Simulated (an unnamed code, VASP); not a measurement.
**Cross-check of As between VASP and the unnamed code**

Aim: how closely do two programs agree when they are given the same cell, functional and k mesh? The cell is taken from a series of runs on this material, whose earlier steps may have relaxed or scaled it; both programs get it as it stands.

Method: plane waves, with VASP 6.6.1 beside it; zone-centre phonons at PBEsol, in the unnamed code.

## 1. Set-up

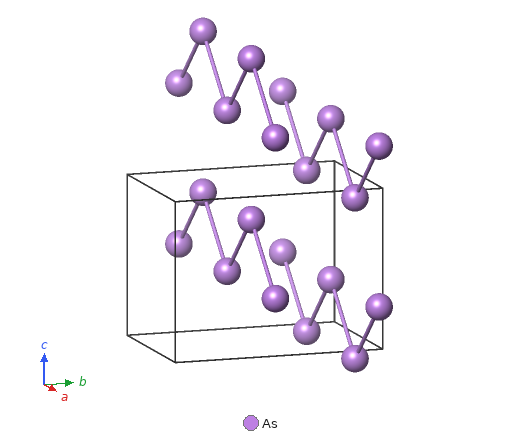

Start, viewed slightly off an axis; arsenic purple. 2×1×2 cells are drawn. This picture shows the conventional cell, with its axes. Some periodic images of atoms are drawn too.

## 2. The unnamed code: zone-centre phonons, PBEsol

The unnamed code runs on its default PAW (the set named soft_2) files.

Second derivatives magnify differences that forces hide, and they need a tight electronic threshold.

The input, input.yaml:

```yaml
crystal:
  lattice:
    - [-1.8674432887, 2.7195348187, 2.0355824433]
    - [1.8674432887, -2.7195348187, 2.0355824433]
    - [1.8674432887, 2.7195348187, -2.0355824433]
  atoms:
    - { symbol: As, position: [0.2032208947, 0.4532208947, 0.75] }
    - { symbol: As, position: [0.7967791053, 0.5467791053, 0.25] }
kpoints:
  mp_grid: { grid: [14, 14, 14] }
hamiltonian:
  xc: pbesol
scf:
  occupations: { method: methfessel_paxton, width: 0.15 }
output:
  eigenvalues: true
phonons:
  method: dfpt
```

On the command line:

```bash
$ dft run input.yaml --threads 4 --pin off --max-ram 7168MiB --backend cpu --events-out ev --progress --plain --runs-dir out
```

Numbers of over 12 decimals in the logs are rounded to 6 here.

The program printed:

```text
zone centre: on kpoints.mp_grid the ground state, and the responses unless they are solved on pairs of k-points, stand on 428 of the mesh's 2744 k-points, reduced under 4 symmetry operations, with k and −k counted as one. Each operation leaves every solved displacement unchanged or reverses it
Engine: dft, aarch64-unknown-linux-gnu
Pseudopotentials: kind: paw
Pseudopotential: As, paw, valence charge 15, recommended cutoff 420 eV (normal), As.paw
Functional definition: PBEsol
  exchange = pbesol_x
  correlation = pbesol_c
Crystal: 2 atoms, lattice volume = 41.351 Å³
Basis set: ecut = 420 eV, 813 PW (Γ), exchange–correlation on 60×60×60 points (8 copies of the dense FFT grid, shifted against one another)
Bands: 19, of which v1, the nominal top of the filled ones, is band 15 counted from 1 (14 counted from 0)
Symmetry: 8 space group operations
k-points: 428 of 2744 (irreducible under 4 space group operations, time reversal used)
Non-local potential: As, projectors of the file, l = 0: 2, l = 1: 2, l = 2: 3, l = 3: 1
PAW form: soft (Blöchl's): semilocal exchange-correlation on the pseudo side does not see the compensation charge
PAW frozen core: As, regenerated for the run's functional, and the local potential with it (the file was generated under x = pbe(κ = 0.804, μ = 0.219515), c = pbe(β = 0.066725))
PAW one-centre angular grid: As, 590 points (default); XC on 64 Gauss nodes
Initial density: superposition of atomic densities (neutral atoms: chi_scale 0, normalization atom), corrected by the library's trained network
Initial wavefunctions: pseudopotential atomic-orbital guess
Functional: x = pbesol(κ = 0.804, μ = 0.123457), c = pbesol(β = 0.046)
SCF iter   1: F=—  HF=-9626.028017 eV  |F-HF|=—  |Δ(HF+E_count)|=         —  Δρ=2.02e-3  dr2=1.30e-3  ethr=1.77e-3  ⟨swp⟩=5.1  Hψ=36964  notcnv=0
preconditioner: auto → Kerker (q_TF=auto, 2.586 Å⁻¹)  [metal: Δε(μ)=0.015 eV  Ē_g=10.322 eV  σ=0.150 eV  W_gap=0.09  n_scr=14 (ndim 8)  ℏωp=18.3 eV  f_vac=0.002  D(μ)=0.12/eV (n_scr^D=0)]
SCF iter   2: F=—  HF=-9626.027211 eV  |F-HF|=—  |Δ(HF+E_count)|=   8.06e-4  S|Δr|=    0.00e0  Δρ=1.22e-3  dr2=4.96e-4  ethr=4.34e-6  ⟨swp⟩=2.0  Hψ=16361  notcnv=0
SCF iter   3: F=—  HF=-9626.027206 eV  |F-HF|=—  |Δ(HF+E_count)|=   5.82e-6  S|Δr|=    0.00e0  Δρ=4.95e-4  dr2=1.04e-4  ethr=1.65e-6  ⟨swp⟩=2.1  Hψ=9771  notcnv=0
SCF iter   4: F=—  HF=-9626.027202 eV  |F-HF|=—  |Δ(HF+E_count)|=   3.68e-6  S|Δr|=    0.00e0  Δρ=9.52e-5  dr2=4.40e-6  ethr=3.46e-7  ⟨swp⟩=2.0  Hψ=10272  notcnv=0
SCF iter   5: F=—  HF=-9626.027203 eV  |F-HF|=—  |Δ(HF+E_count)|=   1.08e-6  S|Δr|=    0.00e0  Δρ=2.33e-5  dr2=1.76e-7  ethr=1.47e-8  ⟨swp⟩=2.0  Hψ=14555  notcnv=0
SCF iter   6: F=—  HF=-9626.027202 eV  |F-HF|=—  |Δ(HF+E_count)|=   4.35e-7  S|Δr|=    0.00e0  Δρ=7.52e-6  dr2=2.18e-8  ethr=5.87e-10  ⟨swp⟩=2.0  Hψ=14558  notcnv=0
SCF iter   7: F=—  HF=-9626.027202 eV  |F-HF|=—  |Δ(HF+E_count)|=  1.91e-10  S|Δr|=    0.00e0  Δρ=1.70e-6  dr2=1.21e-9  ethr=7.26e-11  ⟨swp⟩=2.0  Hψ=14554  notcnv=0
SCF iter   8: F=—  HF=-9626.027202 eV  |F-HF|=—  |Δ(HF+E_count)|=  3.26e-10  S|Δr|=    0.00e0  Δρ=3.97e-7  dr2=7.18e-11  ethr=4.04e-12  ⟨swp⟩=2.0  Hψ=10424  notcnv=0
SCF iter   9: F=-9626.027202 eV  HF=-9626.027202 eV  |F-HF|=1.82e-12  |Δ(HF+E_count)|=  9.09e-12  S|Δr|=    0.00e0  Δρ=9.23e-8  dr2=3.72e-12  ethr=1.00e-12  ⟨swp⟩=5.1  Hψ=35512  notcnv=0
SCF 1 converged in 9 iterations: F = -9626.027202 eV  dr2 = 3.72e-12
  greatest PAW one-centre occupation: 0.999 electrons in one spin orbital (limit 2), on the As atom at site 1 (counted from 0), in its partial waves of l = 2
DFPT response loops at Γ: preconditioner auto → Kerker (q_TF=auto, 2.586 Å⁻¹) (partly filled bands, converged f_vac=0.000); β = 1.00, the filter's whole step (`scf.mixing.beta` (0.50) is not read by the response loops under this deck's `scf.mixing.preconditioner`; to damp them name `kerker` or `kerker_dos`, under which they read `scf.mixing.beta`, and type it under 1.00, their step now; both keys bind the ground state too); Broyden in place of MSR1
SCF converged after 9 iterations
Stability not checked: this state was not tested for a lower state beside it, because cold or Methfessel-Paxton smearing, or corrected tetrahedra, fill the levels in a way that the test cannot read (fill_not_monotonic; see scf.lower_state_search)
Free energy (F): -9626.027202 eV
Harris-Foulkes:  -9626.027202 eV  (|F-HF|=1.82e-12)
Internal energy: -9626.027599 eV  (E = F + TS)
E sigma→0 (E₀):  -9626.027302 eV
Entropy (-TS):   0.000397 eV (0.198 meV/atom)
Fermi energy:    11.155078 eV
Step filling:    the computed levels leave a gap of 0.0022 eV = 0.0 smearing widths at the electron count; against every level under it full and every level over it empty, smearing changes F+E_penalty+E_count by +0.118 meV and its σ→0 estimate by +0.019 meV
--- Per-component energies (eV) ---
  E_band       = -453.496546
  E_kinetic    = 205.482277
  E_local      = -3232.426183  (includes V_loc(G=0)·N_el)
  E_nonlocal   = -1336.727068
  E_hartree    = 1802.565048
  E_xc         = -157.676343
  E_vxc        = -158.786377  (∫ρ·V_xc dr)
  E_paw        = -3584.929201  (= ΣΔE_a)
  E_vpaw       = 463.830660  (= ΣTr[D̂ρ^β])
  E_aug_tail   = 0.000012  (compensation charges beyond the density's cutoff)
  E_ewald      = -3324.248999
  E_core_change = 1.932857  (= ΣΔE_core)
  E_smearing   = 0.000397  (= −TS)
  E_closure    = 0.000000  (closes the sum)
  Σ components = -9626.027202   (vs F -9626.027202, Δ=0.00e0)
--- Band table (eV; the first three rows and the last of 428) ---
  k-point 0: bands = [... 11 lower, 5.7048, 8.7863, 9.1458, 9.2055, 13.5415, 13.9512, 14.7446, 17.4484]
  k-point 1: bands = [... 11 lower, 5.4014, 8.7694, 9.1027, 9.3273, 13.5040, 13.9909, 14.4542, 17.1938]
  k-point 2: bands = [... 11 lower, 4.6376, 8.7293, 8.9688, 9.6123, 13.3302, 13.7882, 13.9174, 16.8011]
  k-point 427: bands = [... 11 lower, 2.2934, 4.2166, 6.7474, 7.0095, 12.5700, 16.9877, 18.3505, 19.0244]
--- Phonons (Γ-DFPT): 3 representative perturbations + reference, on 428 of 2744 k-points (Σ response iterations 9) ---
  k mesh reduced under 4 symmetry operations, with k and −k counted as one. Each operation leaves every solved displacement unchanged or reverses it
  ASR residual: 2.304e-5 → 0.000e0 eV/Å²; symmetrization residual: 2.723e-12 eV/Å²
  ASR residual per site (eV/Å²): 2.30e-5 2.30e-5
  Γ frequencies (cm⁻¹): 0.00 0.00 0.00 55.81 181.70 234.76
  non-analytic LO–TO correction: not included (Born effective charges unavailable; polar crystals: no LO–TO splitting at Γ)
```

The job ended after 36 s (4 threads of Arm Neoverse V1, shared host; peak memory 1.2 GiB).

## 3. VASP: zone-centre phonons, PBEsol

The same cell, functional, mesh and smearing now go to VASP, with its own data sets and cutoff.

Lines of VASP's logs that name or quote its potential files are left out.

The input, INCAR:

```
SYSTEM = As
PREC = Accurate
ENCUT = 500
EDIFF = 1E-08
NELM = 120
ISMEAR = 1
SIGMA = 0.15
LREAL = .FALSE.
ALGO = Normal
GGA = PS
NBANDS = 11
LORBIT = 11
LWAVE = .FALSE.
LCHARG = .FALSE.
ISIF = 2
IBRION = 8
LASPH = .TRUE.
GGA_COMPAT = .FALSE.
KPAR = 2
```

The input, POSCAR:

```
As
1.0
   -1.8674432887      2.7195348187      2.0355824433
    1.8674432887     -2.7195348187      2.0355824433
    1.8674432887      2.7195348187     -2.0355824433
As
2
Direct
    0.2032208947      0.4532208947      0.7500000000
    0.7967791053      0.5467791053      0.2500000000
```

The input, KPOINTS:

```
Automatic mesh
0
Gamma
14 14 14
0 0 0
```

The projector-augmented-wave data sets are As (PBE family, release 64).

On the command line:

```bash
$ mpirun -np 2 vasp_std
```

The program printed:

```text
[banner, memory and clock lines left out]
running    2 mpi-ranks, on    1 nodes
 distrk:  each k-point on    1 cores,    2 groups
 distr:  one band on    1 cores,    1 groups

 POSCAR found type information on POSCAR As
 POSCAR found :  1 types and       2 ions
|                                                                             |
|               ----> ADVICE to this user running VASP <----                  |
|                                                                             |
|     You enforced a specific xc type in the INCAR file but a different       |
|     [... a line on the potential file left out ...]
|     I HOPE YOU KNOW WHAT YOU ARE DOING!                                     |
|                                                                             |

 LDA part: xc-table for (Slater+PW92), standard interpolation
 POSCAR, INCAR and KPOINTS ok, starting setup
 FFT: planning ... GRIDC
 FFT: planning ... GRID_SOFT
 FFT: planning ... GRID
 WAVECAR not read
 entering main loop
       N       E                     dE             d eps       ncg     rms          rms(c)
DAV:   1     0.270406159098E+02    0.27041E+02   -0.41549E+03  9416   0.736E+02
DAV:   2    -0.875434098671E+01   -0.35795E+02   -0.34248E+02 13147   0.113E+02
DAV:   3    -0.102164710150E+02   -0.14621E+01   -0.14563E+01 11529   0.242E+01
DAV:   4    -0.102235571806E+02   -0.70862E-02   -0.70853E-02 10649   0.187E+00
DAV:   5    -0.102235742345E+02   -0.17054E-04   -0.17053E-04 11216   0.989E-02    0.332E+00
DAV:   6    -0.102075497592E+02    0.16024E-01   -0.33143E-03 10532   0.371E-01    0.197E+00
DAV:   7    -0.101981468137E+02    0.94029E-02   -0.80892E-03 10382   0.583E-01    0.684E-02
DAV:   8    -0.101981934227E+02   -0.46609E-04   -0.13004E-04 10661   0.776E-02    0.178E-02
DAV:   9    -0.101982022945E+02   -0.88718E-05   -0.10567E-05 10931   0.229E-02    0.545E-03
DAV:  10    -0.101982019117E+02    0.38277E-06   -0.93183E-07 10817   0.553E-03    0.121E-03
DAV:  11    -0.101982019057E+02    0.59662E-08   -0.14782E-07 10772   0.233E-03    0.419E-04
DAV:  12    -0.101982019275E+02   -0.21791E-07   -0.92440E-09  6522   0.567E-04    0.101E-04
DAV:  13    -0.101982019280E+02   -0.45867E-09   -0.12139E-09  5491   0.243E-04
   1 F= -.10198202E+02 E0= -.10198347E+02  d E =0.433780E-03
 Linear response reoptimize wavefunctions to high precision
DAV:   1    -0.101982019328E+02   -0.48714E-08   -0.87324E-11  6598   0.709E-05
DAV:   2    -0.101982019328E+02   -0.35811E-11   -0.40195E-12  5266   0.176E-05
 Linear response DOF=           3
 Linear response progress:
  Degree of freedom:   1/  3
       N       E                     dE             d eps       ncg     rms          rms(c)
RMM:   1    -0.395583143859E-01   -0.39558E-01    0.48223E-02 38966   0.109E+00
RMM:   2    -0.393772774704E-01    0.18104E-03   -0.12385E-03 25861   0.218E-01    0.634E-02
RMM:   3    -0.393854826285E-01   -0.82052E-05   -0.21227E-05 27727   0.259E-02    0.367E-02
RMM:   4    -0.394481963789E-01   -0.62714E-04   -0.60372E-06 27780   0.222E-02    0.213E-03
RMM:   5    -0.394491066702E-01   -0.91029E-06    0.70424E-07 28547   0.192E-03    0.863E-04
RMM:   6    -0.394467317190E-01    0.23750E-05   -0.43013E-08 28536   0.565E-04    0.113E-04
RMM:   7    -0.394463945196E-01    0.33720E-06   -0.12877E-09 28856   0.102E-04    0.232E-05
RMM:   8    -0.394463949165E-01   -0.39690E-09    0.33034E-09 29402   0.174E-05    0.103E-05
 first order change of Fermi-energy   0.15523E-03
 force on displaced ion       1 direction 1 :  -4.753  -0.000  -0.003
 Linear response progress:
  Degree of freedom:   2/  3
       N       E                     dE             d eps       ncg     rms          rms(c)
RMM:   1    -0.405106982658E-01   -0.40511E-01    0.42832E-02 38230   0.107E+00
RMM:   2    -0.400637878161E-01    0.44691E-03   -0.13198E-03 25824   0.229E-01    0.763E-02
RMM:   3    -0.399813185504E-01    0.82469E-04   -0.17557E-05 27919   0.318E-02    0.435E-02
RMM:   4    -0.399864363938E-01   -0.51178E-05   -0.11534E-05 28236   0.272E-02    0.452E-03
RMM:   5    -0.400277211065E-01   -0.41285E-04   -0.23553E-06 28197   0.527E-03    0.708E-04
RMM:   6    -0.400260432478E-01    0.16779E-05    0.60710E-08 28794   0.419E-04    0.352E-04
RMM:   7    -0.400246656028E-01    0.13776E-05   -0.23791E-08 28900   0.290E-04    0.197E-05
RMM:   8    -0.400247689147E-01   -0.10331E-06   -0.70052E-09 29462   0.279E-05    0.111E-05
RMM:   9    -0.400246589098E-01    0.11000E-06    0.31021E-09 29659   0.159E-05    0.146E-06
RMM:  10    -0.400246669633E-01   -0.80535E-08   -0.44053E-10 25327   0.409E-06    0.666E-07
 first order change of Fermi-energy   0.12839E-04
 force on displaced ion       1 direction 2 :  -0.000  -0.580  -0.000
 Linear response progress:
  Degree of freedom:   3/  3
       N       E                     dE             d eps       ncg     rms          rms(c)
RMM:   1    -0.407442573618E-01   -0.40744E-01    0.45821E-02 21498   0.109E+00
RMM:   2    -0.401261083616E-01    0.61815E-03   -0.13125E-03 14785   0.219E-01    0.662E-02
RMM:   3    -0.399559150301E-01    0.17019E-03   -0.40559E-05 16002   0.349E-02    0.387E-02
RMM:   4    -0.398560018803E-01    0.99913E-04   -0.37169E-05 16101   0.322E-02    0.792E-03
RMM:   5    -0.398773126682E-01   -0.21311E-04   -0.68890E-07 16253   0.515E-03    0.132E-03
RMM:   6    -0.398776254061E-01   -0.31274E-06   -0.26094E-09 16480   0.536E-04    0.536E-04
RMM:   7    -0.398763254367E-01    0.13000E-05   -0.24387E-09 16541   0.385E-04    0.607E-05
RMM:   8    -0.398763206475E-01    0.47892E-08   -0.25133E-11 16748   0.482E-05    0.347E-05
 first order change of Fermi-energy  -0.36678E+00
 force on displaced ion       1 direction 3 :  -0.000  -0.000  -7.798
 Linear response finished
```

OUTCAR, selected parts (step 3):

```text
ion  position               nearest neighbor table
   1  0.203  0.453  0.750-   2 2.50   2 2.50   2 2.75   2 2.75
   2  0.797  0.547  0.250-   1 2.50   1 2.50   1 2.75   1 2.75

  LATTYP: Found a body centered orthorhombic cell.
 ALAT       =     3.7348865774
 B/A-ratio  =     1.0900370874
 C/A-ratio  =     1.4562877680

 Subroutine GETGRP returns: Found  8 space group operations
 (whereof  4 operations were pure point group operations)

The static configuration has the point symmetry C_2h.
 The point group associated with its full space group is D_2h.

 Found    428 irreducible k-points:

   k-points           NKPTS =    428   k-points in BZ     NKDIM =    428   number of bands    NBANDS=     11

   dimension x,y,z NGX =    28 NGY =   28 NGZ =   28
   dimension x,y,z NGXF=    56 NGYF=   56 NGZF=   56

   ENCUT  =  500.0 eV  36.75 Ry    6.06 a.u.   7.07  7.07  7.07*2*pi/ulx,y,z

   NELECT =      10.0000    total number of electrons

 k-points in reciprocal lattice and weights: Automatic mesh
   0.00000000  0.00000000  0.00000000       0.000
   0.07142857  0.00000000  0.00000000       0.001
   0.14285714  0.00000000  0.00000000       0.001
   0.21428571  0.00000000  0.00000000       0.001
   0.28571429  0.00000000  0.00000000       0.001
   0.35714286  0.00000000  0.00000000       0.001
   0.42857143  0.00000000  0.00000000       0.001
   0.50000000  0.00000000  0.00000000       0.001
   0.00000000  0.07142857  0.00000000       0.001
[...]
-0.42857143 -0.42857143  0.42857143       0.001
   0.50000000  0.50000000  0.50000000       0.000

 average (electrostatic) potential at core
       1 -49.4175       2 -49.4175

  Total        0.1256932      0.0686018      0.1030773      0.0000000      0.0000000      0.0000000
  in kB        4.8700309      2.6580038      3.9937700      0.0000000      0.0000000      0.0000000
  external PRESSURE =       3.8406016 kB  Pullay stress =       0.0000000 kB

  energy-cutoff  :      500.00
  volume of cell :       41.35
      direct lattice vectors                 reciprocal lattice vectors
    -1.867443289  2.719534819  2.035582443     0.000000000  0.183854973  0.245629943
     1.867443289 -2.719534819  2.035582443     0.267745748  0.000000000  0.245629943
     1.867443289  2.719534819 -2.035582443     0.267745748  0.183854973  0.000000000

 POSITION                                       TOTAL-FORCE (eV/Angst)
 -----------------------------------------------------------------------------------
      1.86744      1.35977     -0.19045        -0.000000      0.000000      0.056229
     -0.00000      1.35977      2.22603         0.000000     -0.000000     -0.056229
 -----------------------------------------------------------------------------------
    total drift:                                0.000000      0.000000     -0.000000

 Eigenvectors and eigenvalues of the dynamical matrix
 ----------------------------------------------------

   1 f  =    7.132734 THz    44.816289 2PiTHz  237.922393 cm-1    29.498604 meV
             X         Y         Z           dx          dy          dz
      1.867443  1.359767 -0.190445     0.000000   -0.000000    0.707107
     -0.000000  1.359767  2.226028     0.000000   -0.000000   -0.707107

   2 f  =    5.568474 THz    34.987754 2PiTHz  185.744297 cm-1    23.029347 meV
             X         Y         Z           dx          dy          dz
      1.867443  1.359767 -0.190445     0.707107   -0.000000    0.000000
     -0.000000  1.359767  2.226028    -0.707107    0.000000   -0.000000

   3 f  =    1.945092 THz    12.221375 2PiTHz   64.881294 cm-1     8.044252 meV
             X         Y         Z           dx          dy          dz
      1.867443  1.359767 -0.190445    -0.000000   -0.707107   -0.000000
     -0.000000  1.359767  2.226028    -0.000000    0.707107   -0.000000

   4 f  =    0.000000 THz     0.000001 2PiTHz    0.000003 cm-1     0.000000 meV
             X         Y         Z           dx          dy          dz
      1.867443  1.359767 -0.190445    -0.003099   -0.057648    0.704746
     -0.000000  1.359767  2.226028    -0.003099   -0.057648    0.704746

   5 f  =    0.000000 THz     0.000000 2PiTHz    0.000001 cm-1     0.000000 meV
             X         Y         Z           dx          dy          dz
      1.867443  1.359767 -0.190445    -0.567633   -0.420042   -0.036856
     -0.000000  1.359767  2.226028    -0.567633   -0.420042   -0.036856

   6 f/i=    0.000000 THz     0.000000 2PiTHz    0.000001 cm-1     0.000000 meV
             X         Y         Z           dx          dy          dz
      1.867443  1.359767 -0.190445     0.421644   -0.565899   -0.044437
     -0.000000  1.359767  2.226028     0.421644   -0.565899   -0.044437

 ELASTIC MODULI CONTR FROM IONIC RELAXATION (kBar)
 Direction    XX          YY          ZZ          XY          YZ          ZX
 --------------------------------------------------------------------------------
 XX        -152.8148    -23.6050   -295.3561      0.0000     -0.0000      0.0000
 YY         -23.6050     -3.6462    -45.6232      0.0000     -0.0000      0.0000
 ZZ        -295.3561    -45.6232   -570.8559      0.0000     -0.0000      0.0000
 XY           0.0000      0.0000      0.0000      0.0000      0.0000      0.0000
 YZ          -0.0000     -0.0000     -0.0000      0.0000  -1077.7975      0.0000
 ZX           0.0000      0.0000      0.0000      0.0000      0.0000   -363.3096
 --------------------------------------------------------------------------------
```

## 4. Side by side

Known differences besides the PAW data sets themselves: the data sets differ in valence electrons: 30 a cell in the unnamed code, 10 in VASP; the data sets hold 30 valence electrons in the unnamed code (default PAW (the set named soft_2) files) and 10 in VASP; the cutoff is 420 eV in the unnamed code and 500 eV in VASP; the unnamed code makes its cores anew for this functional, VASP keeps those of its PBE data sets. Total energies have different zeros and are not compared.

Compared:

| quantity | unnamed code | VASP | difference |
| --- | --- | --- | --- |
| mode 4 (cm⁻¹) | 55.8 | 64.9 | -13.98 % |
| mode 5 (cm⁻¹) | 181.7 | 185.7 | -2.18 % |
| mode 6 (cm⁻¹) | 234.8 | 237.9 | -1.33 % |

## 5. Looking for the cause

The difference is large enough to ask for its cause, so further runs change the set-up of one program at a time, as the table lists.

| run | difference in mode 4 (%) |
| --- | --- |
| as above | -14 |
| VASP with the data sets As_d and a cutoff of 600 eV | -5.5 |

## 6. Outcome

| Quantity | Value |
| --- | --- |
| difference in mode 4 (zone-centre phonons, PBEsol) | -14 % |

The difference in mode 4 is -14 % (zone-centre phonons, PBEsol), beyond the 3 % picked in this series as the mark of a large difference. For zone-centre phonons, PBEsol: with VASP with the data sets As_d and a cutoff of 600 eV the difference in mode 4 shrinks in size, from -14 to -5.5 %. How closely two codes agree says nothing of how well the functional describes the real material.

[Lines on the potential files, build, host, timing and source positions are cut from VASP's logs without a mark.]

[Logs are printed without paths, hosts, clocks, repeated set-up lines and the standing remarks that a program may print on its own settings, such as how far it seeks lower states.]

[Hosts, paths, dates, database ids (printed as entryN), source tags and the programs' standing remarks are cut or masked in the printed files.]
